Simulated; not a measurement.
# Relaxation around a Nb interstitial in LiNbF₆

A Nb interstitial in LiNbF₆, a crystal with space group R3̄: charge state +1, in a supercell of 65 atoms. The atoms were relaxed with PBEsol.

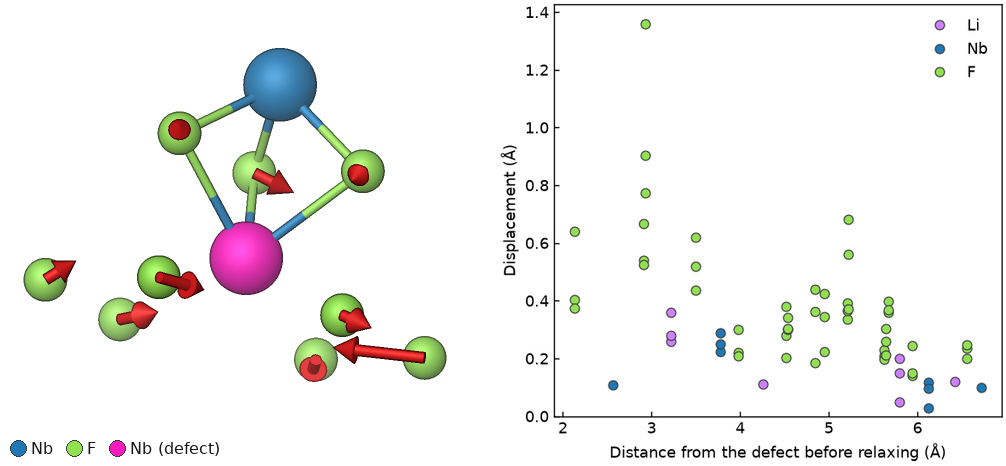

Left: the surroundings of the defect before relaxing, with arrows that show the displacements. Right: how far each other atom moves.

The nearest neighbours of the Nb atom are three F. Their distance from it shrinks from 2.13 to 2.08 Å on average. Most of their motion is sideways. Three F from farther out come as near as that, 2.15–2.17 Å away. Nb itself leaves the site's centre by 0.33 Å. The largest displacement of another atom is 1.36 Å; beyond 5.6 Å, half the shortest distance between a defect and its periodic image, no atom moves by more than 0.40 Å.

Run time: 11 min on 4 threads of Arm Neoverse V1, shared host (relaxation of atoms, PBEsol, Li8Nb9F48, 65 atoms, charge +1, k-mesh 1×1×1, cutoff 420 eV).
